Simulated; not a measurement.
# PH4+ (singlet): correlated methods under varied settings at distance P1–H3 = 1.513 Å

Aim: run PH4+ (singlet) at one geometry under a spread of methods and options, and see what each costs and gives.

Program: an electronic-structure code, Gaussian basis. Level of theory: the settings change from run to run. These are calculated values, not measurements.

12 further runs of the same task are left out: 10 that didn't finish, 2 set aside as unsound or not needed.

## (1) The system

The geometry derives from a PBE0/def2-TZVP stationary point (not a proven minimum). One bond is set to the value named and the two fragments are kept rigid.

5 atoms, charge 1, spin multiplicity 1.

Atoms are counted from 1 here; the program's logs count them from 0.

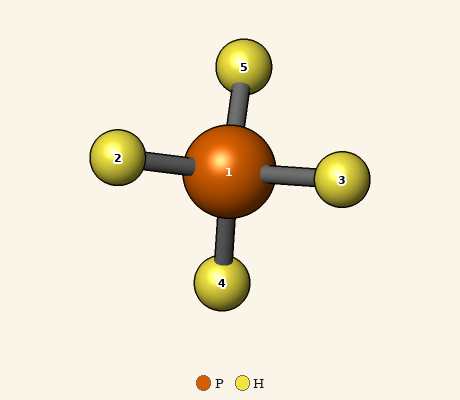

The geometry (phosphorus orange, hydrogen yellow); atoms are numbered from 1 in the order of the file.

## (2) MP2 on UHF/def2-mTZVP

in.yaml reads:

```yaml
crystal:
  periodic: [false, false, false]
  atoms:
    - {symbol: P, position_ang: [0.001873, 0.001862, -0.001868]}
    - {symbol: H, position_ang: [0.809047, 0.812145, 0.806632]}
    - {symbol: H, position_ang: [-0.874171, -0.868993, 0.871817]}
    - {symbol: H, position_ang: [-0.804449, 0.808881, -0.814473]}
    - {symbol: H, position_ang: [0.812002, -0.809262, -0.806561]}
basis:
  gaussian: {orbitals: def2-mTZVP}
total_charge: 1
magnetization: {spin_polarized: true, initial_magnetization: 0}
correlation: {method: mp2, electrons: all}
output: {forces: true}
```

Command:

```sh
$ dft run in.yaml --threads 1 --pin off --events-out ev --progress --plain --max-ram 2393MiB
```

The program printed:

```text
Functional definition: HF
  name "HF"
  cite "Fock, Z. Phys. 61, 126 (1930) doi:10.1007/BF01340294"
  parent pbe
  exchange = exact_x
  correlation = 0
321 factors; integrals over basis functions are off by at most 8.1e-4 eV
mean field evaluation 1: about -9326.5126 eV, gradient 9.1e0 eV
mean field evaluation 2: about -9326.5134 eV, gradient 9.1e0 eV
mean field evaluation 4: about -9327.3658 eV, gradient 8.2e-1 eV
mean field evaluation 8: about -9327.3752 eV, gradient 2.6e-6 eV
mean field -9327.37524796 eV, -342.7747180407 hartree, gradient 4.5e-6 eV, S^2 0.000000; 0 other end points of the search recorded, 0 dependent functions left out
reference -9327.37524796 eV, -342.7747180407 hartree; 9, 9 occupied and 25, 25 virtual orbitals, 321 factors
second order -3.66976793 eV of doubles, -0.00000000 eV of singles
the calculation of the forces begins
Total energy: -9331.04501590 eV, -342.9095795247 hartree
Atom 0 at     0.001873     0.001862    -0.001868 Å, force    -1.167488    -1.160579     1.164345 eV/Å
Atom 1 at     0.809047     0.812145     0.806632 Å, force    -0.085031    -0.085279    -0.068930 eV/Å
Atom 2 at    -0.874171    -0.868993     0.871817 Å, force     1.269136     1.261617    -1.265719 eV/Å
Atom 3 at    -0.804449     0.808881    -0.814473 Å, force     0.068700    -0.084968     0.085527 eV/Å
Atom 4 at     0.812002    -0.809262    -0.806561 Å, force    -0.085317     0.069208     0.084777 eV/Å
Dipole moment:    -0.009569    -0.009512     0.009543 e Å
```

Run time: 0.3 s. Hardware: 1 thread of Arm Neoverse V1, shared host.

From the report: ⟨S²⟩ of the determinant 0.000 (pure singlet: 0.00).

## (3) CASSCF(2,7)/6-31G

Edit in.yaml of step 2 so:

```diff
@@ -9,6 +9,7 @@
 basis:
-  gaussian: {orbitals: def2-mTZVP}
+  gaussian: {orbitals: 6-31G}
 total_charge: 1
-magnetization: {spin_polarized: true, initial_magnetization: 0}
-correlation: {method: mp2, electrons: all}
+correlation: {active_space: {window: {electrons: 2, orbitals: 7}}}
+accuracy: high
+scf: {lower_state_search: off}
 output: {forces: true}
```

Launched as before.

The program printed:

```text
Functional definition: HF
  name "HF"
  cite "Fock, Z. Phys. 61, 126 (1930) doi:10.1007/BF01340294"
  parent pbe
  exchange = exact_x
  correlation = 0
these checks for a lower state are left out or cut short: stability, starts, cluster_reference, orbital_swaps, neighbouring_geometries, increment
477 factors; integrals over basis functions are off by at most 3.5e-9 eV
mean field evaluation 1: about -9324.7121 eV, gradient 9.7e0 eV
mean field evaluation 2: about -9324.7137 eV, gradient 9.7e0 eV
mean field evaluation 4: about -9325.1120 eV, gradient 4.8e-1 eV
mean field evaluation 8: about -9325.1134 eV, gradient 8.7e-8 eV
mean field -9325.11344227 eV, -342.6915982147 hartree, gradient 9.8e-9 eV, S^2 0.000000; 0 other end points of the search recorded, 0 dependent functions left out
reference -9325.11344227 eV, -342.6915982147 hartree; 9, 9 occupied and 12, 12 virtual orbitals, 477 factors
state -9325.67548654 eV, -342.7122529606 hartree
the calculation of the forces begins
Total energy: -9325.67548654 eV, -342.7122529606 hartree
Atom 0 at     0.001873     0.001862    -0.001868 Å, force    -0.834850    -0.829661     0.832602 eV/Å
Atom 1 at     0.809047     0.812145     0.806632 Å, force    -0.072858    -0.073006    -0.025253 eV/Å
Atom 2 at    -0.874171    -0.868993     0.871817 Å, force     0.955761     0.950010    -0.953187 eV/Å
Atom 3 at    -0.804449     0.808881    -0.814473 Å, force     0.025057    -0.072808     0.073123 eV/Å
Atom 4 at     0.812002    -0.809262    -0.806561 Å, force    -0.073109     0.025465     0.072715 eV/Å
Dipole moment:     0.000273     0.000286    -0.000273 e Å
Checks for a lower state left out: stability, starts, cluster_reference, orbital_swaps, neighbouring_geometries, increment
```

Run time: 0.72 s. Hardware: 1 thread of Arm Neoverse V1, shared host.

From the report: 49 determinants; active occupations 1.97, 0.03, 0.00, 0.00, 0.00, 0.00, 0.00.

## (4) MRCISD+Q(relaxed)(6,6)/6-31G

Edit in.yaml of step 3 so:

```diff
@@ -11,5 +11,3 @@
 total_charge: 1
-correlation: {active_space: {window: {electrons: 2, orbitals: 7}}}
-accuracy: high
+correlation: {method: fic_mrcisd_q_relaxed, electrons: outside_noble_gas, active_space: {window: {electrons: 6, orbitals: 6}}}
 scf: {lower_state_search: off}
-output: {forces: true}
```

Same command.

The program printed:

```text
Functional definition: HF
  name "HF"
  cite "Fock, Z. Phys. 61, 126 (1930) doi:10.1007/BF01340294"
  parent pbe
  exchange = exact_x
  correlation = 0
these checks for a lower state are left out or cut short: stability, starts, cluster_reference, orbital_swaps, neighbouring_geometries, increment
268 factors; integrals over basis functions are off by at most 2.5e-4 eV
mean field evaluation 1: about -9324.7122 eV, gradient 9.7e0 eV
mean field evaluation 2: about -9324.7134 eV, gradient 9.7e0 eV
mean field evaluation 4: about -9325.1119 eV, gradient 4.8e-1 eV
mean field evaluation 8: about -9325.1132 eV, gradient 1.3e-6 eV
mean field -9325.11324042 eV, -342.6915907966 hartree, gradient 3.3e-6 eV, S^2 0.000000; 0 other end points of the search recorded, 0 dependent functions left out
reference -9325.11324042 eV, -342.6915907966 hartree; 9, 9 occupied and 12, 12 virtual orbitals, 268 factors
state -9326.57720894 eV, -342.7453906476 hartree
contracted CI cycle   1: correlation -0.00000000 eV, -0.0000000000 hartree, residual 7.25e0 eV
contracted CI cycle   2: correlation -1.02641690 eV, -0.0377201253 hartree, residual 1.75e0 eV
contracted CI cycle   3: correlation -1.08510394 eV, -0.0398768342 hartree, residual 5.92e-1 eV
contracted CI cycle   4: correlation -1.09161681 eV, -0.0401161778 hartree, residual 2.44e-1 eV
contracted CI cycle   5: correlation -1.09268908 eV, -0.0401555829 hartree, residual 8.24e-2 eV
contracted CI cycle   6: correlation -1.09279672 eV, -0.0401595386 hartree, residual 2.87e-2 eV
contracted CI cycle   7: correlation -1.09281076 eV, -0.0401600548 hartree, residual 1.05e-2 eV
contracted CI cycle   8: correlation -1.09281270 eV, -0.0401601259 hartree, residual 4.01e-3 eV
contracted CI cycle   9: correlation -1.09281304 eV, -0.0401601386 hartree, residual 1.64e-3 eV
contracted CI cycle  10: correlation -1.09281310 eV, -0.0401601406 hartree, residual 6.12e-4 eV
state -9326.57720894 eV, -342.7453906476 hartree; corrected -9327.69815523 eV, -342.7865846637 hartree
Total energy: -9327.69815523 eV, -342.7865846637 hartree
Checks for a lower state left out: stability, starts, cluster_reference, orbital_swaps, neighbouring_geometries, increment
```

Run time: 0.7 s. Hardware: 1 thread of Arm Neoverse V1, shared host.

From the report: 400 determinants; active occupations 1.98, 1.97, 1.96, 0.03, 0.03, 0.02.

## (5) BCCD(T) on UHF/6-31G

Edit in.yaml of step 4 so:

```diff
@@ -11,3 +11,3 @@
 total_charge: 1
-correlation: {method: fic_mrcisd_q_relaxed, electrons: outside_noble_gas, active_space: {window: {electrons: 6, orbitals: 6}}}
-scf: {lower_state_search: off}
+magnetization: {spin_polarized: true, initial_magnetization: 0}
+correlation: {method: bccd_t, electrons: valence, diis_vectors: 2}
```

The command is unchanged.

The program printed:

```text
Functional definition: HF
  name "HF"
  cite "Fock, Z. Phys. 61, 126 (1930) doi:10.1007/BF01340294"
  parent pbe
  exchange = exact_x
  correlation = 0
268 factors; integrals over basis functions are off by at most 2.5e-4 eV
mean field evaluation 1: about -9324.7122 eV, gradient 6.9e0 eV
mean field evaluation 2: about -9324.7134 eV, gradient 6.9e0 eV
mean field evaluation 4: about -9325.1118 eV, gradient 3.4e-1 eV
mean field evaluation 8: about -9325.1132 eV, gradient 8.9e-7 eV
mean field -9325.11324042 eV, -342.6915907966 hartree, gradient 2.3e-6 eV, S^2 0.000000; 0 other end points of the search recorded, 0 dependent functions left out
5 core orbitals not correlated: weight in the atoms' cores, before any rotation towards them, 1.000 or more for the frozen orbitals, at most 0.000 for the correlated occupied ones
reference -9325.11324042 eV, -342.6915907966 hartree; 4, 4 occupied and 12, 12 virtual orbitals, 268 factors
second order -1.87523197 eV of doubles, -0.00000000 eV of singles
cycle   1  -2.32750407 eV  change   -4.5e-1 eV  update   5.2e-2
cycle   2  -2.54004509 eV  change   -2.1e-1 eV  update   2.0e-2
cycle   3  -2.54813240 eV  change   -8.1e-3 eV  update   3.1e-3
cycle   4  -2.54906479 eV  change   -9.3e-4 eV  update   8.0e-4
cycle   5  -2.54928941 eV  change   -2.2e-4 eV  update   2.6e-4
cycle   6  -2.54937029 eV  change   -8.1e-5 eV  update   4.2e-5
cycle   7  -2.54938834 eV  change   -1.8e-5 eV  update   1.1e-5
cycle   8  -2.54939453 eV  change   -6.2e-6 eV  update   2.5e-6
perturbative correction -0.02258491 eV, -0.0008299800 hartree
Total energy: -9327.68521985 eV, -342.7861092975 hartree
```

It took 0.43 s on 1 thread of Arm Neoverse V1, shared host.

From the report: ⟨S²⟩ of the determinant 0.000 (pure singlet: 0.00); correlation -2.5720 eV; largest double amplitude 0.09.

## (6) CCSD(T) on RHF/6-31G

Edit in.yaml of step 5 so:

```diff
@@ -11,3 +11,4 @@
 total_charge: 1
-magnetization: {spin_polarized: true, initial_magnetization: 0}
-correlation: {method: bccd_t, electrons: valence, diis_vectors: 2}
+magnetization: {spin_polarized: false}
+correlation: {method: ccsd_t, electrons: outside_noble_gas}
+scf: {lower_state_search: off}
```

Launched as before.

The program printed:

```text
Functional definition: HF
  name "HF"
  cite "Fock, Z. Phys. 61, 126 (1930) doi:10.1007/BF01340294"
  parent pbe
  exchange = exact_x
  correlation = 0
these checks for a lower state are left out or cut short: stability, starts, cluster_reference, orbital_swaps, neighbouring_geometries, increment
268 factors; integrals over basis functions are off by at most 2.5e-4 eV
mean field evaluation 1: about -9324.7122 eV, gradient 9.7e0 eV
mean field evaluation 2: about -9324.7134 eV, gradient 9.7e0 eV
mean field evaluation 4: about -9325.1119 eV, gradient 4.8e-1 eV
mean field evaluation 8: about -9325.1132 eV, gradient 1.3e-6 eV
mean field -9325.11324042 eV, -342.6915907966 hartree, gradient 3.3e-6 eV, S^2 0.000000; 0 other end points of the search recorded, 0 dependent functions left out
5 core orbitals not correlated: weight in the atoms' cores, before any rotation towards them, 1.000 or more for the frozen orbitals, at most 0.000 for the correlated occupied ones
reference -9325.11324042 eV, -342.6915907966 hartree; 4, 4 occupied and 12, 12 virtual orbitals, 268 factors
second order -1.87523197 eV of doubles, -0.00000000 eV of singles
cycle   1  -2.32577691 eV  change   -4.5e-1 eV  update   5.2e-2
cycle   2  -2.54167982 eV  change   -2.2e-1 eV  update   2.0e-2
cycle   3  -2.54777305 eV  change   -6.1e-3 eV  update   3.0e-3
cycle   4  -2.54922794 eV  change   -1.5e-3 eV  update   7.9e-4
cycle   5  -2.54927315 eV  change   -4.5e-5 eV  update   2.1e-4
cycle   6  -2.54927751 eV  change   -4.4e-6 eV  update   3.9e-5
cycle   7  -2.54929865 eV  change   -2.1e-5 eV  update   6.4e-6
cycle   8  -2.54929541 eV  change    3.2e-6 eV  update   1.2e-6
perturbative correction -0.02254879 eV, -0.0008286528 hartree
Total energy: -9327.68508461 eV, -342.7861043275 hartree
Checks for a lower state left out: stability, starts, cluster_reference, orbital_swaps, neighbouring_geometries, increment
```

Wall time 0.18 s (1 thread of Arm Neoverse V1, shared host).

From the report: correlation -2.5718 eV; T1 0.004; largest double amplitude 0.09.

## (7) CCSD(T)/6-31G

Edit in.yaml of step 6 so:

```diff
@@ -9,6 +9,8 @@
 basis:
-  gaussian: {orbitals: 6-31G}
+  gaussian: {orbitals: 6-31G, fitting: {mean_field: def2-universal-jkfit}}
 total_charge: 1
 magnetization: {spin_polarized: false}
-correlation: {method: ccsd_t, electrons: outside_noble_gas}
-scf: {lower_state_search: off}
+hamiltonian: {xc: {name: B3LYP}}
+correlation: {method: ccsd_t, electrons: valence}
+accuracy: high
+scf: {lower_state_search: light}
```

Launched as before.

The program printed:

```text
Functional definition: B3LYP
  name "B3LYP"
  cite "Stephens, Devlin, Chabalowski & Frisch, J. Phys. Chem. 98, 11623 (1994) doi:10.1021/j100096a001"
  cite "Becke, Phys. Rev. A 38, 3098 (1988) doi:10.1103/PhysRevA.38.3098"
  cite "Lee, Yang & Parr, Phys. Rev. B 37, 785 (1988) doi:10.1103/PhysRevB.37.785"
  cite "Vosko, Wilk & Nusair, Can. J. Phys. 58, 1200 (1980) doi:10.1139/p80-159"
  parameter a0 = 0.2
  parameter ax = 0.72
  parameter ac = 0.81
  exchange = (1 - a0 - ax)*slater_x + ax*b88_x + a0*exact_x
  correlation = (1 - ac)*vwn_rpa_c + ac*lyp_c
200 factors; integrals over basis functions are off by at most 1.1e-1 eV
mean field evaluation 1: about -9343.5184 eV, gradient 1.6e1 eV
mean field evaluation 2: about -9343.5187 eV, gradient 1.6e1 eV
mean field evaluation 4: about -9344.4467 eV, gradient 1.4e-1 eV
mean field evaluation 8: about -9344.4467 eV, gradient 2.0e-4 eV
mean field -9344.44668528 eV, -343.4020817904 hartree, gradient 3.6e-9 eV, S^2 0.000000; 0 other end points of the search recorded, 0 dependent functions left out
5 core orbitals not correlated: weight in the atoms' cores, before any rotation towards them, 1.000 or more for the frozen orbitals, at most 0.000 for the correlated occupied ones
reference -9324.99445965 eV, -342.6872256840 hartree; 4, 4 occupied and 12, 12 virtual orbitals, 200 factors
second order -1.89680441 eV of doubles, -0.06531203 eV of singles
cycle   1  -2.40816316 eV  change   -4.5e-1 eV  update   5.2e-2
cycle   2  -2.61393316 eV  change   -2.1e-1 eV  update   2.0e-2
cycle   3  -2.62123173 eV  change   -7.3e-3 eV  update   3.2e-3
cycle   4  -2.62278585 eV  change   -1.6e-3 eV  update   8.3e-4
cycle   5  -2.62286287 eV  change   -7.7e-5 eV  update   2.2e-4
cycle   6  -2.62285561 eV  change    7.3e-6 eV  update   3.8e-5
cycle   7  -2.62287572 eV  change   -2.0e-5 eV  update   5.5e-6
cycle   8  -2.62287282 eV  change    2.9e-6 eV  update   1.2e-6
cycle   9  -2.62287251 eV  change    3.2e-7 eV  update   3.2e-7
cycle  10  -2.62287264 eV  change   -1.4e-7 eV  update   7.8e-8
cycle  11  -2.62287267 eV  change   -2.6e-8 eV  update   2.5e-8
cycle  12  -2.62287265 eV  change    1.4e-8 eV  update   1.3e-8
cycle  13  -2.62287258 eV  change    7.7e-8 eV  update   6.6e-8
cycle  14  -2.62287254 eV  change    3.7e-8 eV  update   2.3e-8
cycle  15  -2.62287253 eV  change    8.8e-9 eV  update   4.4e-9
cycle  16  -2.62287253 eV  change    1.1e-9 eV  update  8.5e-10
cycle  17  -2.62287253 eV  change   4.3e-11 eV  update  2.0e-10
perturbative correction -0.02152699 eV, -0.0007911022 hartree
Total energy: -9327.63885917 eV, -342.7844055739 hartree
```

Wall time 1.2 s (1 thread of Arm Neoverse V1, shared host).

From the report: correlation -2.6444 eV; T1 0.012; largest double amplitude 0.09. The orbitals are Kohn-Sham ones, so correlation energy and T1 don't compare with those on Hartree-Fock orbitals.

## (8) CASCI(6,4)/6-31G

Edit in.yaml of step 7 so:

```diff
@@ -9,7 +9,5 @@
 basis:
-  gaussian: {orbitals: 6-31G, fitting: {mean_field: def2-universal-jkfit}}
+  gaussian: {orbitals: 6-31G}
 total_charge: 1
-magnetization: {spin_polarized: false}
-hamiltonian: {xc: {name: B3LYP}}
-correlation: {method: ccsd_t, electrons: valence}
+correlation: {active_space: {window: {electrons: 6, orbitals: 4}, fixed_orbitals: true, states: [{multiplicity: 1, weights: [0.5, 1, 1]}], root: 0}}
 accuracy: high
```

Same command.

The program printed:

```text
Functional definition: HF
  name "HF"
  cite "Fock, Z. Phys. 61, 126 (1930) doi:10.1007/BF01340294"
  parent pbe
  exchange = exact_x
  correlation = 0
477 factors; integrals over basis functions are off by at most 3.5e-9 eV
mean field evaluation 1: about -9324.7121 eV, gradient 9.7e0 eV
mean field evaluation 2: about -9324.7137 eV, gradient 9.7e0 eV
mean field evaluation 4: about -9325.1120 eV, gradient 4.8e-1 eV
mean field evaluation 8: about -9325.1134 eV, gradient 8.7e-8 eV
mean field -9325.11344227 eV, -342.6915982147 hartree, gradient 9.8e-9 eV, S^2 0.000000; 0 other end points of the search recorded, 0 dependent functions left out
reference -9325.11344227 eV, -342.6915982147 hartree; 9, 9 occupied and 12, 12 virtual orbitals, 477 factors
state -9325.29409039 eV, -342.6982369104 hartree
state -9312.26237757 eV, -342.2193302976 hartree
state -9312.26237229 eV, -342.2193301036 hartree
Total energy: -9325.29409039 eV, -342.6982369104 hartree
```

Wall time 0.18 s (1 thread of Arm Neoverse V1, shared host).

From the report: 10 determinants; active occupations (of the averaged states) 1.99, 1.60, 1.60, 0.81.

## (9) HF/aug-cc-pVDZ

Edit in.yaml of step 8 so:

```diff
@@ -9,6 +9,6 @@
 basis:
-  gaussian: {orbitals: 6-31G}
+  gaussian: {orbitals: aug-cc-pVDZ}
 total_charge: 1
-correlation: {active_space: {window: {electrons: 6, orbitals: 4}, fixed_orbitals: true, states: [{multiplicity: 1, weights: [0.5, 1, 1]}], root: 0}}
-accuracy: high
-scf: {lower_state_search: light}
+magnetization: {spin_polarized: false}
+hamiltonian: {xc: hf}
+output: {orbitals: {seedname: orbitals}}
```

Same command.

The program printed:

```text
Functional definition: HF
  name "HF"
  cite "Fock, Z. Phys. 61, 126 (1930) doi:10.1007/BF01340294"
  parent pbe
  exchange = exact_x
  correlation = 0
686 factors; their error is unknown
mean field evaluation 1: about -9326.3973 eV, gradient 1.3e1 eV
mean field evaluation 2: about -9327.2425 eV, gradient 3.9e0 eV
mean field evaluation 4: about -9327.3324 eV, gradient 1.4e-1 eV
mean field evaluation 8: about -9327.5775 eV, gradient 2.3e-5 eV
mean field -9327.57745220 eV, -342.7821489093 hartree, gradient 2.3e-5 eV, S^2 0.000000; 0 other end points of the search recorded, 0 dependent functions left out
reference -9327.57745220 eV, -342.7821489093 hartree; 9, 9 occupied and 54, 54 virtual orbitals, 686 factors
Total energy: -9327.57745220 eV, -342.7821489093 hartree
```

It took 0.24 s on 1 thread of Arm Neoverse V1, shared host.

(Part 1 of 2 ends here.)
